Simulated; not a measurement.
# SrAl2S4 (Cccm): V_S-Sb_Al, q = 0, part 2 of 2

Wanted: the geometry of V_S-Sb_Al at charge 0 in SrAl2S4 (Cccm), and the states that it brings. We take a cell of 56 host atoms with 1 site emptied and Sb put on another atom's site.

Plane-wave PAW DFT, PBEsol; relaxation and single points of a defect supercell.

So far: Starting point; Relaxing the atoms, PBEsol.

## (3) Single point

Level of this step: plane-wave PAW DFT, PBEsol; single point of a neutral defect supercell on the structure relaxed with PBEsol.

This run also reports how far each state near the gap is spread.

The input, q0.point/input.yaml:

```yaml
crystal:
  checkpoint: "../q0.relax.run"
  host: checkpoint
basis:
  ecutwfc: 420
  xc_grid: 2
hamiltonian:
  xc: pbesol
kpoints:
  mp_grid: { grid: [1, 1, 1], shift: [0.25, 0.25, 0.25] }
scf:
  occupations: { method: fixed }
  max_iter: 80
output:
  forces: true
  eigenvalues: true
  charged_corrections:
    epsilon: [5.15, 4.65, 4.64]
    static_epsilon: [9.32, 8.46, 7.92]
    defect_position: [0.40014, 0.519295, 0.855177]
  eigenstates: { localisation: true }
  populations: true
  band_densities: [{ bands: [v1, v1] }, { bands: [c1, c1] }]
  write_density: true
  write_potential: true
  volumetric_format: npy
checkpoint:
  read: "../q0.relax.run"
  write: "../q0.point.run"
  compress: false
  write_wavefunctions: false
  write_every: 100000
```

Started as:

```console
> dft run input.yaml --threads 4 --pin off --max-ram 6594MiB --backend cpu --events-out ev --progress --plain --runs-dir out
```

Numbers of over 12 decimals in the logs are rounded to 6 here.

Output:

```text
[...]
crystal.checkpoint: the structure is that of <dir>, a `relax` run, at its step 10: its result, under pbesol at a charge of 0 e; 55 atoms read, 0 with a starting moment; crystal.structure_sha256 for this input is
[...]
Crystal: 55 atoms, lattice volume = 1277.713 Å³
Basis set: ecut = 420 eV, 24919 PW (Γ), exchange–correlation on 200×162×160 points (8 copies of the dense FFT grid, shifted against one another)
Bands: 218, of which v1, the nominal top of the filled ones, is band 163 counted from 1 (162 counted from 0)
Symmetry: 1 space group operations
[...]
k-points: 1
[...]
SCF iter   1: F=—  HF=-69722.680388 eV  |F-HF|=—  |Δ(HF+E_count)|=         —  Δρ=2.03e-6  dr2=9.66e-8  ethr=9.38e-11  ⟨swp⟩=3.0  Hψ=526  notcnv=0
[...]
SCF iter   2: F=-69722.680388 eV  HF=-69722.680388 eV  |F-HF|=1.80e-8  |Δ(HF+E_count)|=   1.01e-8  Δρ=1.05e-6  dr2=2.11e-8  ethr=2.96e-11  ⟨swp⟩=9.0  Hψ=1295  notcnv=0
SCF 1 converged in 2 iterations: F = -69722.680388 eV  dr2 = 2.11e-8
[...]
SCF converged after 2 iterations
Free energy (F): -69722.680388 eV
[...]
Internal energy: -69722.680388 eV  (E = F + TS)
E sigma→0 (E₀):  -69722.680388 eV
Fermi energy:    6.181881 eV
[...]
--- Forces (eV/Å), atoms counted from 1 ---
  atom   1  Sr    -0.00226950    -0.00146351    -0.00547951
  atom   2  Sr    -0.00048824    -0.00176029     0.00147734
  [... 3 atoms left out ...]
  atom   6  Sr     0.00120192    -0.00716787    -0.00346035
  [... 2 atoms left out ...]
  atom   9  Al     0.00112256     0.00707645    -0.00111885
  [... 2 atoms left out ...]
  atom  12  Al    -0.00781628    -0.00751600     0.00242733
  [... 1 atom left out ...]
  atom  14  Sb     0.00440086     0.01342076    -0.00585597
  [... 10 atoms left out ...]
  atom  25  S      0.00685532     0.00351132     0.00657263
  atom  26  S     -0.00105584    -0.00442334    -0.00015564
  [... 3 atoms left out ...]
  atom  30  S     -0.00283385    -0.00081933     0.00038900
  [... 1 atom left out ...]
  atom  32  S     -0.00093704    -0.00996487    -0.00017256
  [... 15 atoms left out ...]
  atom  48  S      0.00144195     0.00376577     0.00114195
  atom  49  S      0.00200203     0.00140562     0.00295908
  [... 6 atoms left out ...]
  max |Σ_I F_I| component: 5.33e-5 eV/Å
--- Band table (eV) ---
[...]
--- Löwdin populations: 55 sites ---
  site symbol       q [e]
     0     Sr      8.3148
     1     Sr      8.3328
  [... 3 atoms left out ...]
     5     Sr      8.3214
  [... 2 atoms left out ...]
     8     Al      2.4860
  [... 2 atoms left out ...]
    11     Al      2.8001
  [... 1 atom left out ...]
    13     Sb     14.5296
  [... 10 atoms left out ...]
    24      S      6.7129
    25      S      6.5679
  [... 3 atoms left out ...]
    29      S      6.5482
  [... 1 atom left out ...]
    31      S      6.5651
  [... 15 atoms left out ...]
    47      S      6.5544
    48      S      6.5693
  [... 6 atoms left out ...]
  spilling = 0.012149 (of n_electrons = 326.000000)
--- Band densities, each state counted as filled ---
  window                                       electrons  max residual (eV)  cut levels
  bands: [v1, v1]                               2.000000             3.3e-9           0
  bands: [c1, c1]                               2.000000             6.3e-5           0
```

Elapsed: 13 s, on 4 threads of Arm Neoverse V2, shared host; peak memory 1.8 GiB; 49 s of CPU time.

States next to the filling edge at the first k-point, on the run's own zero (eigenstates.tsv). The participation number counts the atoms that a state is spread over, of 55; bands count from 0.

| spin | band | energy (eV) | occupation | participation | largest share on | share |
| --- | --- | --- | --- | --- | --- | --- |
| both | 157 | 4.232 | 2.00 | 20.4 | S54 | 0.12 |
| both | 158 | 4.293 | 2.00 | 30.4 | S37 | 0.07 |
| both | 159 | 4.298 | 2.00 | 29.6 | S37 | 0.07 |
| both | 160 | 4.346 | 2.00 | 13.8 | S25 | 0.19 |
| both | 161 | 4.475 | 2.00 | 8.7 | S25 | 0.30 |
| both | 162 | 6.182 | 2.00 | 6.8 | Al12 | 0.22 |
| both | 163 | 7.288 | 0.00 | 6.1 | Sb14 | 0.35 |
| both | 164 | 7.680 | 0.00 | 7.1 | Sb14 | 0.31 |
| both | 165 | 8.403 | 0.00 | 24.9 | Al12 | 0.12 |
| both | 166 | 8.450 | 0.00 | 39.9 | Sr2 | 0.06 |
| both | 167 | 8.539 | 0.00 | 38.0 | Sr6 | 0.07 |

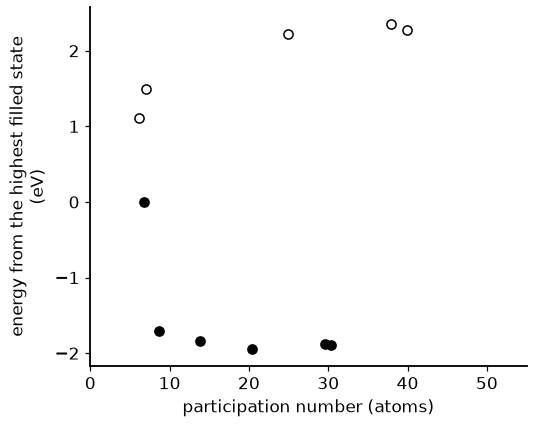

States next to the filling edge at the first k-point: energy against spread. Filled marks are occupied, open marks empty.

Under PBEsol at one point at (¼, ¼, ¼), the highest filled state is spread over 7 of 55 atoms, and the lowest empty one, 1.11 eV above it, is spread over 6 of 55 atoms.

Valence electrons by atom (Löwdin), nearest atoms first, with the excess over far atoms of the same element, which can also hold differences between inequivalent host sites (the log counts sites from 0):

| atom | distance from the centre (Å) | electrons | excess |
| --- | --- | --- | --- |
| Sb14 | 0.56 | 14.530 | - |
| Al12 | 2.39 | 2.800 | 0.344 |
| S30 | 2.59 | 6.548 | -0.018 |
| S48 | 2.60 | 6.554 | -0.012 |
| S25 | 3.35 | 6.713 | 0.147 |
| Sr6 | 3.37 | 8.321 | 0.003 |
| S49 | 3.37 | 6.569 | 0.003 |
| S32 | 3.55 | 6.565 | -0.001 |

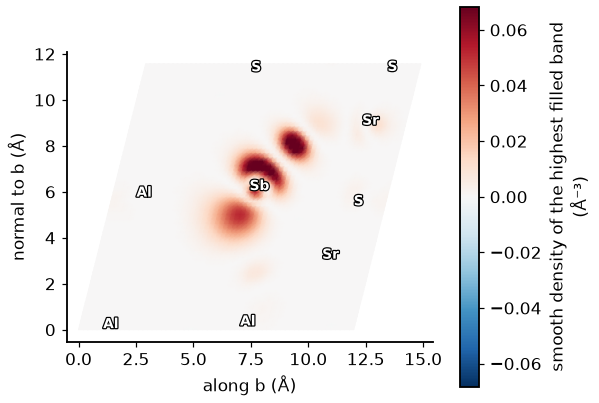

Smooth density of the highest filled band in the bc plane at fractional x = 0.400, through the centre, with atoms of Sr and Al and Sb and S within 0.45 Å of it.

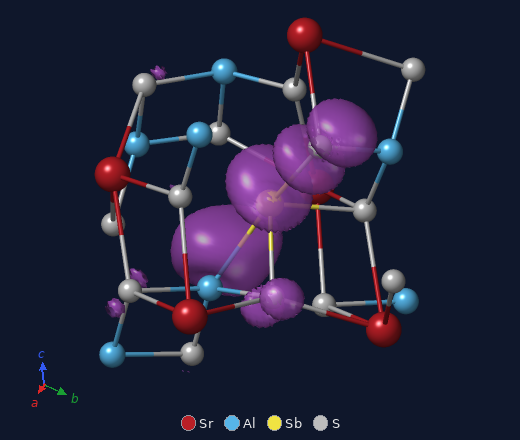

Surface of smooth density of the highest filled band = 0.024 Å⁻³, which holds about 50 % of the integral of its size. Atoms within 5.5 Å of the centre are drawn.

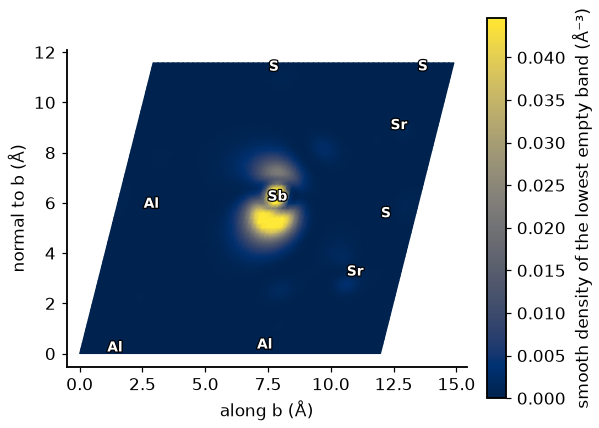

Smooth density of the lowest empty band in the bc plane at fractional x = 0.400, through the centre, with atoms of Sr and Al and Sb and S within 0.45 Å of it.

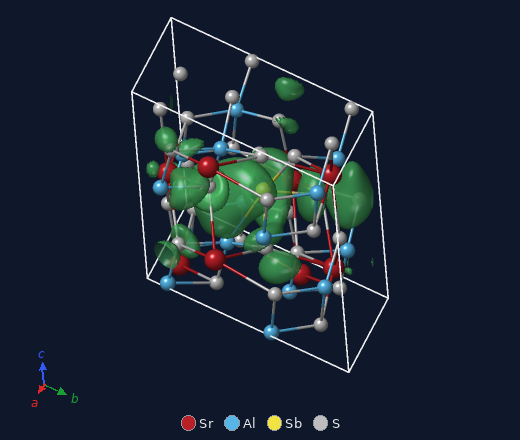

Surface of smooth density of the lowest empty band = 0.0078 Å⁻³, which holds about 70 % of the integral of its size. Bonds to atoms that aren't drawn are left out.

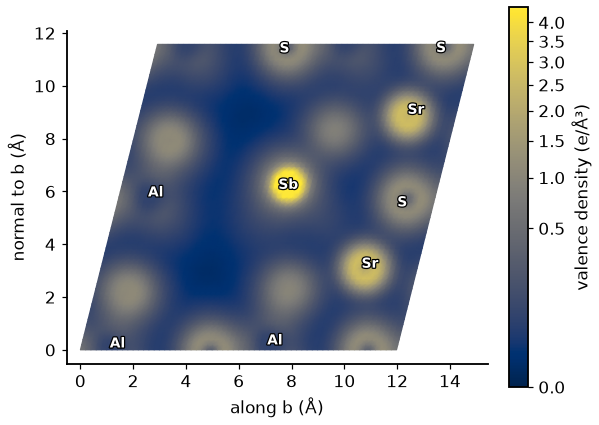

Valence density in the bc plane at fractional x = 0.400, through the centre, with atoms of Sr and Al and Sb and S within 0.45 Å of it. It is the smooth field of the valence electrons, not physical close to the nuclei. The colour scale is stretched toward low values.

From the caveats of place-levels on the PBEsol run of this state at one point at (¼, ¼, ¼), each cut to its opening words:

- charge 0: the far atoms show a dipole or second moment of the defect's charge, for which the correction takes or leaves out 0.649 eV: further moments aren't read, and [...]

## (4) Outcome

* charge: 0
* total moment: none, the run has no spin polarisation
* energy gained in the first finished relaxation of this state as set up: 4.26 eV, from the randomly displaced start
* largest displacement from the ideal sites: 0.75 Å
* atoms nearest to the centre: Sb 0.56, Al 2.39, S 2.59, S 2.60, S 3.35, Sr 3.37, S 3.37 Å
* highest filled state at the first k-point: spread over 7 of 55 atoms
* lowest empty state at the first k-point: 1.11 eV above it, spread over 6 of 55 atoms

**Reading.** At charge 0 the cell relaxes by 4.26 eV from its start (a figure that depends in part on that start) in its first finished relaxation; after the last one (PBEsol) atoms stand up to 0.75 Å from the ideal sites; at the first k-point the highest filled state is spread over 7 of 55 atoms and the lowest empty one lies 1.11 eV above it. place-levels (PBEsol) holds charge 0 at 0 μB (lowest) and 2 μB (0.27 eV over the lowest), and puts (+1/0) at 1.73 eV (no change of the lowest state) and (0/−1) at 2.04 eV above the valence top, with a gap of 3.80 eV. The energy fell by 4.256 eV from the randomly displaced start; against the sites as typed, Sb14 ends farthest off, by 0.75 Å, once the mean shift is taken out. Keep in mind: one k-point off the zone centre stands for the whole zone; PBEsol makes the gap too small and tends to spread out bound carriers; spin–orbit coupling, which can matter with heavy atoms, is left out.

[Logs are printed without paths, hosts, clocks, repeated set-up lines and the standing remarks that a program may print on its own settings, such as how far it seeks lower states.]

[Hosts, paths, dates, database ids (printed as entryN), source tags and the programs' standing remarks are cut or masked in the printed files.]

[A defect's name tells the site on which it was built; relaxed atoms can leave that site.]

[For some hosts the program warned that the k-mesh of the response run may be too coarse for force constants and the static dielectric constant; such warnings are not shown here.]
